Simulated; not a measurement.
# CaO (Lime, Fm-3m): ε0 across the axis, mean against strain, fitted and tested on a withheld row

System: CaO (Lime, Fm-3m), 1 O and 1 Ca in the cell. From the study “CaO (Lime, Fm-3m): modes against biaxial strain in the (001) plane”.

Method: DFT LDA, scalar-relativistic, plane waves, PAW; PAW set soft_1. Settings shared by all rows: cutoff 420 eV, 8×8×8 k-mesh. The PAW files were made for PBE; the program adapts parts of them to the functional of the run, but their partial waves stay those of PBE, an approximation that was not tested in this session. Only the zone centre was solved, so an instability at another wavevector cannot show here.

Stress is positive in compression; energies are extrapolated to zero smearing, and E0 is that at rest; the axis is the normal of the plane; the edges not held and the atoms are relaxed in each cell.

Computed values, one withheld:

```
strain (%)  ε0 across the axis, mean
        -4                     10.82
        -3                     11.55
        -2                     12.43
        -1                     13.52
         0                         ?
         1                     16.66
         2                     19.01
         3                     22.26
         4                     27.06
```

Q: Fit the rows given and predict the ε0 across the axis, mean at strain = 0 %.

**Law.** No simple law fixes how ε0 follows the strain; it is smooth while the state stays the same, so a cubic is fitted. In symbols, ε0 = c0 + c1 x + c2 x² + c3 x³, x in %.

**Fit.** Least squares on 8 rows gives c0 = 14.731, c1 = 1.5065, c2 = 0.25769 and c3 = 0.032483.

```
strain (%)  computed     fit  computed − fit
        -4     10.82  10.749           0.071
        -3     11.55  11.654          -0.104
        -2     12.43  12.489          -0.059
        -1     13.52  13.450           0.070
         1     16.66  16.528           0.132
         2     19.01  19.035          -0.025
         3     22.26  22.447          -0.187
         4     27.06  26.959           0.101
```

At zero strain ε0 changes by 10.2 % for each percent of strain.

**Prediction.** At strain = 0 % the law predicts 14.731. The computed value is 14.90, 0.169 above the prediction (1.1 % of it). The row lies between fitted rows, so this is an interpolation. The miss is 1.6 times the rms residual of the fit, 0.105.

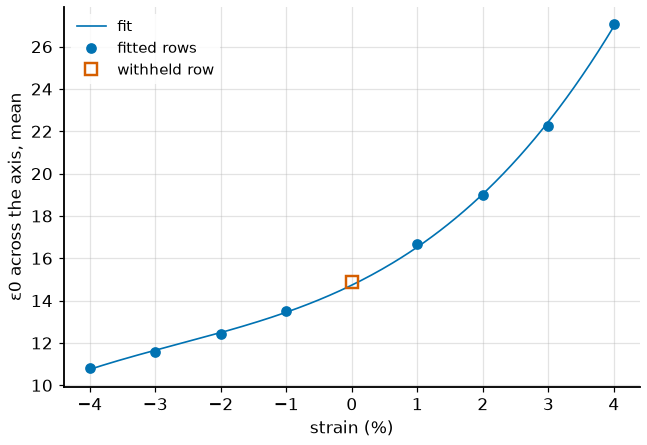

The rows, the fitted law and the withheld row.

Measured cost of this study's runs, whether or not they are used above (LDA, CaO, 2 atoms, k-mesh 8×8×8, cutoff 420 eV), all on 4 threads of Intel Xeon at 2.50GHz (Skylake/Cascade Lake), shared host:

| run | runs | wall time |
| --- | --- | --- |
| cell relaxation | 10 | 1.5 to 9.7 s each |
| DFPT phonons | 9 | 14 to 40 s each |

[Logs are printed without paths, hosts, clocks, repeated set-up lines and the standing remarks that a program may print on its own settings, such as how far it seeks lower states.]

[Hosts, paths, dates, database ids (printed as entryN), source tags and the programs' standing remarks are cut or masked in the printed files.]
